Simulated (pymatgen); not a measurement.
# Replacing Sr by Mg in SrCu₄As₂: what the powder lines tell

SrCu₄As₂ in the trigonal space group R3̄m, a = 4.203 Å and c = 23.452 Å. Kinematic patterns for Cu Kα₁ radiation (1.5406 Å), with 10 %, 30 % and 50 % of the Sr atoms replaced at random by Mg. Each pattern is scaled to its strongest line.

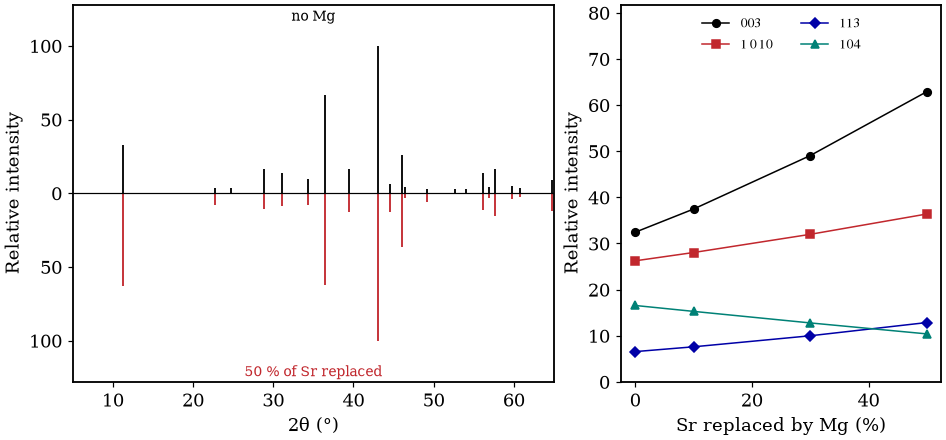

(003) at 11.31° changes most, from 32 % of the strongest line to 63 %. Mg has 12 electrons, Sr 38, so the site scatters X-rays less strongly, and lines in which it adds to or cancels the other atoms grow or fade. The cell was kept fixed, so the lines stay where they are; in a real solid solution the lattice constants would change too and shift them.

Unless a measurement is named, the values are calculated.

Run times and hardware (pymatgen, X-ray powder pattern, SrCu4As2): 4 runs, 1.3 to 1.4 s each, on 1 thread of Arm Neoverse V2, shared host.
